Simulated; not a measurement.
# Bands of BaTiO₃ along high-symmetry lines

BaTiO₃, cubic, space group Pm3̄m (No. 221), with a = 3.970 Å. The plot shows bands computed with PBEsol (a plane-wave cutoff of 600 eV and 6 × 6 × 6 k-points). Dots are the computed points. Zero is the top of the valence band.

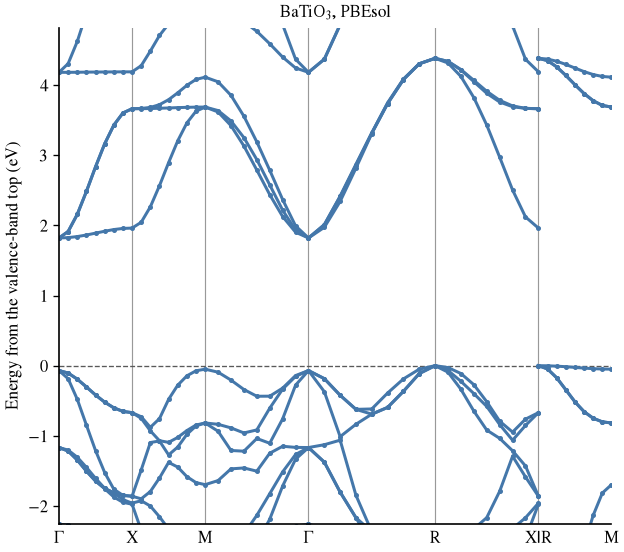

Along this path the valence-band top lies at R and the conduction-band bottom at Γ. That makes an indirect gap of 1.82 eV. Vertical transitions start at 1.89 eV, at Γ. Gaps from PBEsol tend to fall short of measured ones, often by a third or more. Spin–orbit coupling isn't included.

```
point  highest filled (eV)  lowest empty (eV)  difference (eV)
    Γ                −0.07               1.82             1.89
    X                −0.67               1.96             2.63
    M                −0.05               3.69             3.74
    R                 0.00               4.38             4.38
```

Run time: 7.5 s on 4 threads of Arm Neoverse N1, shared host (SCF, dense-mesh levels and bands, from a saved state, PBEsol, BaTiO3, 5 atoms, k-mesh 6×6×6, cutoff 600 eV, dense mesh 12×12×12). The earlier runs whose files it reads are not counted.
